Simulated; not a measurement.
A series of runs on ZnAs2 (P2_1/c).

```xyz
24
Lattice="9.2870 0.0000 0.0000 0.0000 7.6910 0.0000 -1.7036 0.0000 7.8267" Properties=species:S:1:pos:R:3 pbc="T T T"
Zn    3.2692    0.7406    1.7274
Zn    5.1660    4.5861    2.1860
Zn    4.3142    6.9504    6.0994
Zn    2.4173    3.1049    5.6407
Zn    0.0772    5.7521    3.0970
Zn    8.3580    1.9066    0.8163
Zn    7.5062    1.9389    4.7297
Zn   -0.7746    5.7844    7.0104
As    1.4977    3.7824    3.4187
As    6.9374    7.6279    0.4946
As    6.0856    3.9086    4.4080
As    0.6459    0.0631    7.3321
As    3.1526    3.2487    1.7422
As    5.2826    7.0942    2.1711
As    4.4307    4.4423    6.0845
As    2.3008    0.5968    5.6556
As   -0.0259    1.9474    3.0673
As    8.4611    5.7929    0.8461
As    7.6093    5.7436    4.7594
As   -0.8777    1.8981    6.9807
As    1.4896    0.1000    3.4007
As    6.9456    3.9455    0.5127
As    6.0938    7.5910    4.4260
As    0.6378    3.7455    7.3141
```

The cell and positions come from the Crystallography Open Database and are kept as given unless a step says otherwise.

G0W0 on r2SCAN, 2×2×2 mesh, hard PAW files, bands and screening cutoff raised together. Program: an electronic-structure code.

```csv
run,1000 / bands,G0W0 gap (eV)
"5521 bands, 260 eV",0.1811,0.861
"1664 bands, 110 eV",0.601,0.889
"943 bands, 70 eV",1.06,0.867
```

Fit the values against 1000 / bands by a straight line and predict the withheld run, 3013 bands, 170 eV (1000 / bands = 0.3319). How good is the prediction?

Least squares: the means are x = 0.6142 and y = 0.872 eV; Σ(x − x̄)(y − ȳ) = 0.002238 and Σ(x − x̄)² = 0.3869, so the slope is 0.005784.

G0W0: 0.869 +0.00578 x eV, with an r.m.s. residual of 0.012 eV. It predicts 0.870 eV; the run gave 0.878 eV, a miss of +0.008 eV, 29 % of the range of the series.

With all rows in place the slope between neighbours lies between -0.04733 and +0.114, so the series is no line and its intercept is not to be trusted.

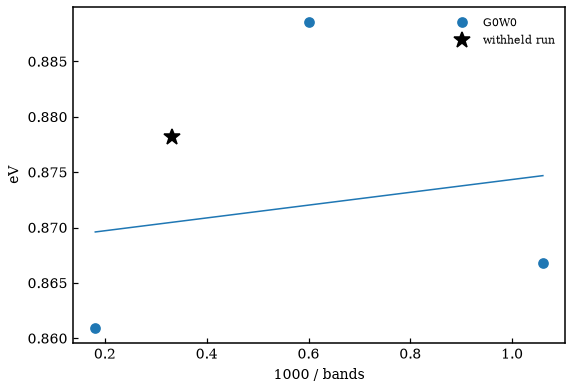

The fit and the withheld run.

Limits: not at the basis limit; no spin-orbit coupling; coarse k mesh.

[Paths, hosts, dates, memory and timing lines, banners, echoed tables and standing remarks are left out of the program output.]

Measured cost of this study's runs, whether or not they are used above (G0W0, r2SCAN, ZnAs2, 24 atoms, k-mesh 2×2×2, cutoff 660 eV, contour deformation), all on 1 × NVIDIA GB200 with 32 threads of Arm Neoverse V2, shared host:

| empty bands | screening cutoff | wall time |
| --- | --- | --- |
| 743 | 70 eV | 33 s |
| 1464 | 110 eV | 68 s |
| 2813 | 170 eV | 2.8 min |
| 5321 | 260 eV | 11 min |

[Logs are printed without paths, hosts, clocks, repeated set-up lines and the standing remarks that a program may print on its own settings, such as how far it seeks lower states.]

[Runs of the session that timed out or met a known fault of the program may be left out.]

[Cells called generated may have been cut or substituted from an entry of the Crystallography Open Database or the Materials Project.]

[Hosts, paths, dates, database ids (printed as entryN), source tags and the programs' standing remarks are cut or masked in the printed files.]
